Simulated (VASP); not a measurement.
# Praseodymium: magnetic orders, part 2 of 6

Is Praseodymium a ferromagnet or an antiferromagnet at this level? The start is a cell from a database of measured crystal structures.

VASP 6.6.1, plane waves and PAW; the level of theory is named at each step.

So far: The starting structure; Relax in the ferromagnetic state.

### Step 2. Relax in the ferromagnetic state (continued)

Level of this step: PBE, DFT+U (Pr f 4 eV), spin-polarised from a ferromagnetic start; plane waves and PAW (Pr) (VASP).

OUTCAR, selected parts (step 2):

```text
ion  position               nearest neighbor table
   1  0.667  0.333  0.250-
   2  0.333  0.667  0.750-
   3  0.000  0.000  0.500-
   4  0.000  0.000  0.000-

  LATTYP: Found a hexagonal cell.
 ALAT       =     3.6725000000
 C/A-ratio  =     3.2227093261

 Subroutine GETGRP returns: Found 24 space group operations
 (whereof 12 operations were pure point group operations)

The static configuration has the point symmetry D_3d.
 The point group associated with its full space group is D_6h.

 Found     14 irreducible k-points:

   k-points           NKPTS =     14   k-points in BZ     NKDIM =     14   number of bands    NBANDS=     39

   dimension x,y,z NGX =    24 NGY =   24 NGZ =   80
   dimension x,y,z NGXF=    48 NGYF=   48 NGZF=  160

   ENCUT  =  410.0 eV  30.13 Ry    5.49 a.u.   6.06  6.06 19.54*2*pi/ulx,y,z

   NELECT =      52.0000    total number of electrons

 k-points in reciprocal lattice and weights: Automatic mesh
   0.00000000  0.00000000  0.00000000       0.014
   0.16666667 -0.00000000  0.00000000       0.083
   0.33333333 -0.00000000  0.00000000       0.083
   0.50000000 -0.00000000  0.00000000       0.042
   0.16666667  0.16666667  0.00000000       0.083
   0.33333333  0.16666667  0.00000000       0.167
   0.33333333  0.33333333  0.00000000       0.028
   0.00000000  0.00000000  0.50000000       0.014
   0.16666667 -0.00000000  0.50000000       0.083
[...]
0.33333333  0.16666667  0.50000000       0.167
   0.33333333  0.33333333  0.50000000       0.028

atom =   1  type =  1  l = 3

 onsite density matrix

spin component  1

  0.0053 -0.0000  0.0000 -0.0000  0.0000 -0.0000  0.0000
 -0.0000  0.7483  0.0000 -0.0000  0.0000 -0.0000 -0.0000
  0.0000  0.0000  0.0010  0.0000  0.0000  0.0000  0.0000
 -0.0000 -0.0000  0.0000  0.8020  0.0000  0.0000 -0.0000
  0.0000  0.0000  0.0000  0.0000  0.0010 -0.0000  0.0000
 -0.0000 -0.0000  0.0000  0.0000 -0.0000  0.7483  0.0000
  0.0000 -0.0000  0.0000 -0.0000  0.0000  0.0000  0.0010

spin component  2

  0.0013 -0.0000  0.0000  0.0000 -0.0000  0.0000  0.0000
 -0.0000  0.0007  0.0000  0.0000 -0.0000  0.0000 -0.0000
  0.0000  0.0000  0.0007 -0.0000  0.0000 -0.0000 -0.0000
  0.0000  0.0000 -0.0000  0.0008  0.0000  0.0000  0.0000
 -0.0000 -0.0000  0.0000  0.0000  0.0007 -0.0000  0.0000
  0.0000  0.0000 -0.0000  0.0000 -0.0000  0.0007  0.0000
  0.0000 -0.0000 -0.0000  0.0000  0.0000  0.0000  0.0006

 occupancies and eigenvectors

  o =  0.0006  v =  0.0000  0.0000  0.0000  0.0000  0.0000  0.0000  0.0000 -0.0000  0.0000  0.0000 -0.0000 -0.0000 -0.0000  1.0000      0.0000  0.0000  0.0000  0.0000  0.0000  0.0000  0.0000  0.0000  0.0000  0.0000  0.0000  0.0000  0.0000  0.0000
  o =  0.0007  v =  0.0000  0.0000  0.0000  0.0000  0.0000  0.0000  0.0000 -0.0000  0.0000  0.0000  0.0000 -1.0000 -0.0000 -0.0000      0.0000  0.0000  0.0000  0.0000  0.0000  0.0000  0.0000  0.0000  0.0000  0.0000  0.0000  0.0000  0.0000  0.0000
  o =  0.0007  v =  0.0000  0.0000  0.0000  0.0000  0.0000  0.0000  0.0000  0.0000 -0.0000 -1.0000 -0.0000 -0.0000 -0.0000 -0.0000      0.0000  0.0000  0.0000  0.0000  0.0000  0.0000  0.0000  0.0000  0.0000  0.0000  0.0000  0.0000  0.0000  0.0000
  o =  0.0007  v =  0.0000  0.0000  0.0000  0.0000  0.0000  0.0000  0.0000  0.0000  0.0043  0.0000  0.0000  0.0000 -1.0000  0.0000      0.0000  0.0000  0.0000  0.0000  0.0000  0.0000  0.0000  0.0000  0.0000  0.0000  0.0000  0.0000  0.0000  0.0000
  o =  0.0007  v =  0.0000  0.0000  0.0000  0.0000  0.0000  0.0000  0.0000  0.0000  1.0000 -0.0000 -0.0000  0.0000  0.0043 -0.0000      0.0000  0.0000  0.0000  0.0000  0.0000  0.0000  0.0000  0.0000  0.0000  0.0000  0.0000  0.0000  0.0000  0.0000
  o =  0.0008  v =  0.0000  0.0000  0.0000  0.0000  0.0000  0.0000  0.0000 -0.0000  0.0000  0.0000  1.0000  0.0000  0.0000  0.0000      0.0000  0.0000  0.0000  0.0000  0.0000  0.0000  0.0000  0.0000  0.0000  0.0000  0.0000  0.0000  0.0000  0.0000
  o =  0.0010  v = -0.0000  0.0000  0.0000 -0.0000 -1.0000 -0.0000  0.0000  0.0000  0.0000  0.0000  0.0000  0.0000  0.0000  0.0000      0.0000  0.0000  0.0000  0.0000  0.0000  0.0000  0.0000  0.0000  0.0000  0.0000  0.0000  0.0000  0.0000  0.0000
  o =  0.0010  v = -0.0000  0.0000  1.0000  0.0000  0.0000 -0.0000 -0.0000  0.0000  0.0000  0.0000  0.0000  0.0000  0.0000  0.0000      0.0000  0.0000  0.0000  0.0000  0.0000  0.0000  0.0000  0.0000  0.0000  0.0000  0.0000  0.0000  0.0000  0.0000
  o =  0.0010  v = -0.0000  0.0000  0.0000 -0.0000  0.0000  0.0000  1.0000  0.0000  0.0000  0.0000  0.0000  0.0000  0.0000  0.0000      0.0000  0.0000  0.0000  0.0000  0.0000  0.0000  0.0000  0.0000  0.0000  0.0000  0.0000  0.0000  0.0000  0.0000
  o =  0.0013  v =  0.0000  0.0000  0.0000  0.0000  0.0000  0.0000  0.0000  1.0000 -0.0000  0.0000  0.0000 -0.0000  0.0000  0.0000      0.0000  0.0000  0.0000  0.0000  0.0000  0.0000  0.0000  0.0000  0.0000  0.0000  0.0000  0.0000  0.0000  0.0000
  o =  0.0053  v =  1.0000  0.0000  0.0000  0.0000  0.0000  0.0000  0.0000  0.0000  0.0000  0.0000  0.0000  0.0000  0.0000  0.0000      0.0000  0.0000  0.0000  0.0000  0.0000  0.0000  0.0000  0.0000  0.0000  0.0000  0.0000  0.0000  0.0000  0.0000
  o =  0.7483  v =  0.0000  0.4690 -0.0000  0.0000  0.0000 -0.8832  0.0000  0.0000  0.0000  0.0000  0.0000  0.0000  0.0000  0.0000      0.0000  0.0000  0.0000  0.0000  0.0000  0.0000  0.0000  0.0000  0.0000  0.0000  0.0000  0.0000  0.0000  0.0000
  o =  0.7483  v = -0.0000  0.8832 -0.0000 -0.0000 -0.0000  0.4690 -0.0000  0.0000  0.0000  0.0000  0.0000  0.0000  0.0000  0.0000      0.0000  0.0000  0.0000  0.0000  0.0000  0.0000  0.0000  0.0000  0.0000  0.0000  0.0000  0.0000  0.0000  0.0000
  o =  0.8020  v = -0.0000 -0.0000  0.0000  1.0000  0.0000  0.0000  0.0000  0.0000  0.0000  0.0000  0.0000  0.0000  0.0000  0.0000      0.0000  0.0000  0.0000  0.0000  0.0000  0.0000  0.0000  0.0000  0.0000  0.0000  0.0000  0.0000  0.0000  0.0000

atom =   2  type =  1  l = 3

 onsite density matrix

spin component  1

  0.0053  0.0000  0.0000 -0.0000 -0.0000 -0.0000 -0.0000
  0.0000  0.7483 -0.0000 -0.0000 -0.0000 -0.0000 -0.0000
  0.0000 -0.0000  0.0010  0.0000  0.0000  0.0000  0.0000
 -0.0000 -0.0000  0.0000  0.8020  0.0000  0.0000  0.0000
 -0.0000 -0.0000  0.0000  0.0000  0.0010 -0.0000  0.0000
 -0.0000 -0.0000  0.0000  0.0000 -0.0000  0.7483  0.0000
 -0.0000 -0.0000  0.0000  0.0000  0.0000  0.0000  0.0010

spin component  2

  0.0013  0.0000  0.0000  0.0000  0.0000  0.0000 -0.0000
  0.0000  0.0007  0.0000  0.0000 -0.0000  0.0000 -0.0000
  0.0000  0.0000  0.0007 -0.0000  0.0000 -0.0000 -0.0000
  0.0000  0.0000 -0.0000  0.0008 -0.0000  0.0000 -0.0000
  0.0000 -0.0000  0.0000 -0.0000  0.0007 -0.0000  0.0000
[...]
o =  0.0010  v =  0.0000  0.0000  0.0000  0.0000  0.0000  0.0000  0.0000 -0.8919  0.0000 -0.0000  0.4522  0.0000 -0.0000  0.0000      0.0000  0.0000  0.0000  0.0000  0.0000  0.0000  0.0000  0.0000  0.0000  0.0000  0.0000  0.0000  0.0000  0.0000
  o =  0.0014  v =  0.0000 -0.0000 -0.0000  0.0000 -0.0000  0.0000  1.0000  0.0000  0.0000  0.0000  0.0000  0.0000  0.0000  0.0000      0.0000  0.0000  0.0000  0.0000  0.0000  0.0000  0.0000  0.0000  0.0000  0.0000  0.0000  0.0000  0.0000  0.0000
  o =  0.0020  v = -0.0000  0.4688  0.0105 -0.0000  0.8832  0.0055  0.0000  0.0000  0.0000  0.0000  0.0000  0.0000  0.0000  0.0000      0.0000  0.0000  0.0000  0.0000  0.0000  0.0000  0.0000  0.0000  0.0000  0.0000  0.0000  0.0000  0.0000  0.0000
  o =  0.0020  v =  0.0000  0.0055 -0.8832  0.0000  0.0105 -0.4688  0.0000  0.0000  0.0000  0.0000  0.0000  0.0000  0.0000  0.0000      0.0000  0.0000  0.0000  0.0000  0.0000  0.0000  0.0000  0.0000  0.0000  0.0000  0.0000  0.0000  0.0000  0.0000
  o =  0.0020  v =  0.0000  0.0000  0.0000  0.0000  0.0000  0.0000  0.0000 -0.4522 -0.0000 -0.0000 -0.8919 -0.0000  0.0000 -0.0000      0.0000  0.0000  0.0000  0.0000  0.0000  0.0000  0.0000  0.0000  0.0000  0.0000  0.0000  0.0000  0.0000  0.0000
  o =  0.0024  v =  0.0000  0.0000  0.0000  0.0000  0.0000  0.0000  0.0000  0.0000 -0.9462 -0.0003  0.0000  0.3236  0.0008  0.0000      0.0000  0.0000  0.0000  0.0000  0.0000  0.0000  0.0000  0.0000  0.0000  0.0000  0.0000  0.0000  0.0000  0.0000
  o =  0.0024  v =  0.0000  0.0000  0.0000  0.0000  0.0000  0.0000  0.0000 -0.0000 -0.0008  0.3236 -0.0000  0.0003 -0.9462  0.0000      0.0000  0.0000  0.0000  0.0000  0.0000  0.0000  0.0000  0.0000  0.0000  0.0000  0.0000  0.0000  0.0000  0.0000
  o =  0.3691  v =  0.0000 -0.8833  0.0002  0.0000  0.4689 -0.0003  0.0000  0.0000  0.0000  0.0000  0.0000  0.0000  0.0000  0.0000      0.0000  0.0000  0.0000  0.0000  0.0000  0.0000  0.0000  0.0000  0.0000  0.0000  0.0000  0.0000  0.0000  0.0000
  o =  0.3691  v =  0.0000  0.0003  0.4689  0.0000 -0.0002 -0.8833 -0.0000  0.0000  0.0000  0.0000  0.0000  0.0000  0.0000  0.0000      0.0000  0.0000  0.0000  0.0000  0.0000  0.0000  0.0000  0.0000  0.0000  0.0000  0.0000  0.0000  0.0000  0.0000
  o =  0.3771  v = -0.7030 -0.0000  0.0000 -0.7112  0.0000 -0.0000  0.0000  0.0000  0.0000  0.0000  0.0000  0.0000  0.0000  0.0000      0.0000  0.0000  0.0000  0.0000  0.0000  0.0000  0.0000  0.0000  0.0000  0.0000  0.0000  0.0000  0.0000  0.0000
  o =  0.9589  v = -0.7112  0.0000 -0.0000  0.7030 -0.0000  0.0000  0.0000  0.0000  0.0000  0.0000  0.0000  0.0000  0.0000  0.0000      0.0000  0.0000  0.0000  0.0000  0.0000  0.0000  0.0000  0.0000  0.0000  0.0000  0.0000  0.0000  0.0000  0.0000

 average (electrostatic) potential at core
       1 -72.7259       2 -72.7259       3 -74.3010       4 -74.3010

 E-fermi :   5.8225

 spin component 1
 k-point     1 :       0.0000    0.0000    0.0000
  band No.  band energies     occupation
    ...
     28       5.6202      1.00000
     29       5.6202      1.00000
     30       5.6408      1.00000
     31       5.7957      0.77611
     32       5.7957      0.77594
     33       5.8690      0.09427
     34       5.8690      0.09418
     35       6.8786      0.00000
     36       6.9990      0.00000
     37       7.0598      0.00000
    ...

 k-point     2 :       0.1667   -0.0000    0.0000
  band No.  band energies     occupation
    ...
     27       5.5735      1.00000
     28       5.6476      1.00000
     29       5.6589      1.00000
     30       5.7243      0.99726
     31       5.7389      0.99098
     32       5.8281      0.43703
     33       5.8369      0.34205
     34       5.8797      0.05283
     35       6.1880      0.00000
     36       6.5373      0.00000
    ...

 k-point     3 :       0.3333   -0.0000    0.0000
  band No.  band energies     occupation
    ...
     27       5.4646      1.00000
     28       5.7057      0.99952
     29       5.7386      0.99116
     30       5.7479      0.98263
     31       5.7699      0.93148
     32       5.8340      0.37284
     33       5.8894      0.02922
     34       5.9009      0.01332
     35       5.9474      0.00021
     36       6.0265      0.00000
    ...

 k-point     4 :       0.5000   -0.0000    0.0000
  band No.  band energies     occupation
    ...
     28       5.6347      1.00000
     29       5.7174      0.99852
     30       5.7979      0.75651
     31       5.8009      0.72932
     32       5.8033      0.70656
     33       5.9060      0.00908
     34       5.9194      0.00307
     35       5.9205      0.00279
     36       5.9475      0.00020
     37       6.1745      0.00000
    ...

 k-point     5 :       0.1667    0.1667    0.0000
  band No.  band energies     occupation
    ...
     29       5.7145      0.99888
     30       5.7218      0.99779
     31       5.7339      0.99387
     32       5.7849      0.85629
     33       5.8133      0.60300
     34       5.8665      0.10690
     35       5.9248      0.00190
     36       6.0980      0.00000
     37       6.2298      0.00000
     38       6.5428      0.00000
    ...

 k-point     6 :       0.3333    0.1667    0.0000
  band No.  band energies     occupation
    ...
     27       5.5010      1.00000
     28       5.6325      1.00000
     29       5.6643      1.00000
     30       5.7908      0.81500
     31       5.8144      0.59025
     32       5.8371      0.33947
     33       5.9114      0.00598
     34       5.9322      0.00096
     35       6.0246      0.00000
     36       6.0390      0.00000
    ...

  Total       -0.0071710     -0.0071710     -0.0581908      0.0000000     -0.0000000      0.0000000
  in kB       -0.0803984     -0.0803984     -0.6524139      0.0000000     -0.0000000      0.0000000
  external PRESSURE =      -0.2710702 kB  Pullay stress =       0.0000000 kB

  energy-cutoff  :      410.00
  volume of cell :      142.90
      direct lattice vectors                 reciprocal lattice vectors
     3.740913373  0.000000000  0.000000000     0.267314396  0.154334039 -0.000000000
    -1.870456686  3.239726014  0.000000000    -0.000000000  0.308668077 -0.000000000
     0.000000000  0.000000000 11.791139499    -0.000000000 -0.000000000  0.084809445

 POSITION                                       TOTAL-FORCE (eV/Angst)
 -----------------------------------------------------------------------------------
      1.87046      1.07991      2.94778         0.000000     -0.000000      0.000000
     -0.00000      2.15982      8.84335        -0.000000      0.000000      0.000000
      0.00000      0.00000      5.89557         0.000000      0.000000     -0.000000
      0.00000      0.00000      0.00000         0.000000      0.000000     -0.000000
 -----------------------------------------------------------------------------------
    total drift:                                0.000000     -0.000000     -0.000000

  FREE ENERGIE OF THE ION-ELECTRON SYSTEM (eV)
  ---------------------------------------------------
  free  energy   TOTEN  =       -15.5125115241 eV

  energy  without entropy=      -15.4730353366  energy(sigma->0) =      -15.49277343

 reached required accuracy - stopping structural energy minimisation

 total charge
# of ion       s       p       d       f       tot
--------------------------------------------------
    1        1.996   5.303   0.514   2.306  10.119
    2        1.996   5.303   0.514   2.306  10.119
    3        1.990   5.292   0.607   2.088   9.978
    4        1.990   5.292   0.607   2.088   9.978
--------------------------------------------------
tot          7.974  21.189   2.242   8.788  40.193

 magnetization (x)
# of ion       s       p       d       f       tot
--------------------------------------------------
    1       -0.014  -0.031   0.089   2.295   2.338
    2       -0.014  -0.031   0.089   2.295   2.338
    3       -0.010  -0.034   0.101   2.068   2.126
    4       -0.010  -0.034   0.101   2.068   2.126
--------------------------------------------------
tot         -0.047  -0.130   0.379   8.726   8.928

[... 6 further parts left out ...]
```

CONTCAR:

```
Pr
   1.00000000000000
     3.7409133729243527    0.0000000000000000    0.0000000000000000
    -1.8704566864621763    3.2397260143111613    0.0000000000000000
     0.0000000000000000    0.0000000000000000   11.7911394989688638
  Pr
     4
Direct
     0.6666666667000030    0.3333333332999970    0.2500000000000000
     0.3333333332999970    0.6666666667000030    0.7500000000000000
     0.0000000000000000    0.0000000000000000    0.5000000000000000
     0.0000000000000000    0.0000000000000000    0.0000000000000000
```

The magnetic state follows from one typed start and may not be the lowest. The k-mesh is coarse for a metal. DFT+U on an f shell has many metastable occupations, and no search among them was made. The run keeps the 24 symmetry operations of its start, so it cannot find a distortion of lower symmetry.

Relaxation path:

```tsv
step	energy less that of the first step (eV)	largest force (eV/Å)	pressure (GPa)	volume (Å³)
1	0.0000	0.0000	0.69	138.24
2	-0.0137	0.0000	0.33	140.64
3	-0.0171	0.0000	0.03	141.67
4	-0.0182	0.0000	-0.33	142.13
5	-0.0177	0.0000	0.26	141.89
6	-0.0180	0.0000	0.22	142.05
7	-0.0189	0.0000	0.02	142.32
8	-0.0193	0.0000	0.23	142.52
9	-0.0198	0.0000	-0.03	142.90
```

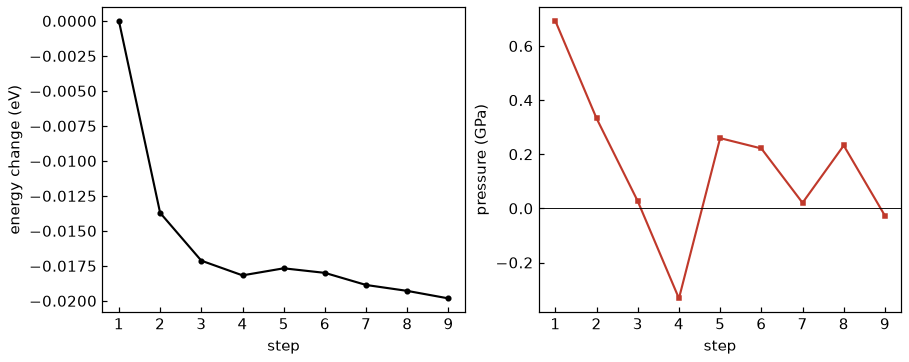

Energy and pressure along the relaxation.

```tsv
conventional cell, symmetrised	before	after	change
a (Å)	3.673	3.741	+1.9 %
b (Å)	3.673	3.741	+1.9 %
c (Å)	11.835	11.791	-0.4 %
volume (Å³/atom)	34.56	35.73	+3.4 %
```

The relaxed structure:

```
Pr
1.0
     3.74091    0.00000    0.00000
    -1.87046    3.23973    0.00000
     0.00000    0.00000   11.79114
Pr
4
Direct
  0.66667 0.33333 0.25000
  0.33333 0.66667 0.75000
  0.00000 0.00000 0.50000
  0.00000 0.00000 0.00000
```

Numbers from this step:

```yaml
electronic_steps: 197
electrons: 52
free_energy_toten: -15.51 eV
energy_at_zero_smearing: -15.49 eV
fermi_energy: 5.822 eV
moment_of_the_cell_from_the_last_line_of_the_log: 10.65 μB
metallic: yes
```

Spin moment in the PAW sphere by atom:

```tsv
atom	spin moment in the PAW sphere (μB)
Pr1	2.34
Pr2	2.34
Pr3	2.13
Pr4	2.13
```

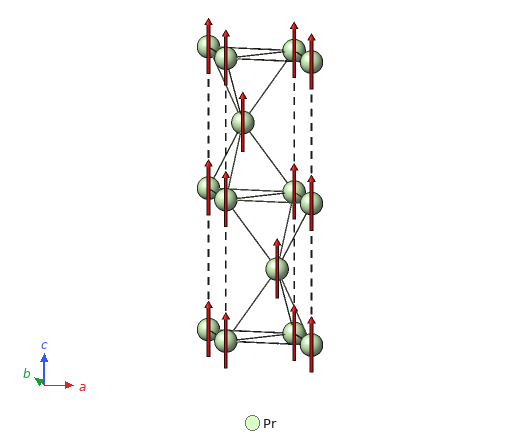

Spin moment in the PAW sphere as arrows, the longest 2.34 μB. Up and down stand for the sign. Arrows give size and sign along the axis of quantisation, drawn up and down the page. Some periodic images of atoms are drawn too.

The run ended after 9 ionic steps, 0.020 eV below its first step, once forces and stress met EDIFFG = -0.02.

Measured cost of this study's runs, whether or not they are used above (VASP, Pr, 4 atoms, k-mesh 6×6×2, cutoff 410 eV), all on 1 MPI rank of Intel Xeon 6975P-C (Granite Rapids), shared host:

| run | level | runs | wall time |
| --- | --- | --- | --- |
| cell relaxation | PBE+U, spin-polarised | 1 | 15 min |
| SCF | PBE+U, spin-polarised | 2 | 4.3 to 13 min each |
| SCF | PBE+U | 1 | 2.4 min |

(Continued in part 3 of 6.)

[Lines on the potential files, build, host, timing and source positions are cut from VASP's logs without a mark.]

[Logs are printed without paths, hosts, clocks, repeated set-up lines and the standing remarks that a program may print on its own settings, such as how far it seeks lower states.]

[Hosts, paths, dates, database ids (printed as entryN), source tags and the programs' standing remarks are cut or masked in the printed files.]

[Runs that stopped without an error message from VASP are left out.]

[In band tables of VASP the shares of atoms and orbitals are scaled to a sum of 1 inside the atoms' spheres.]
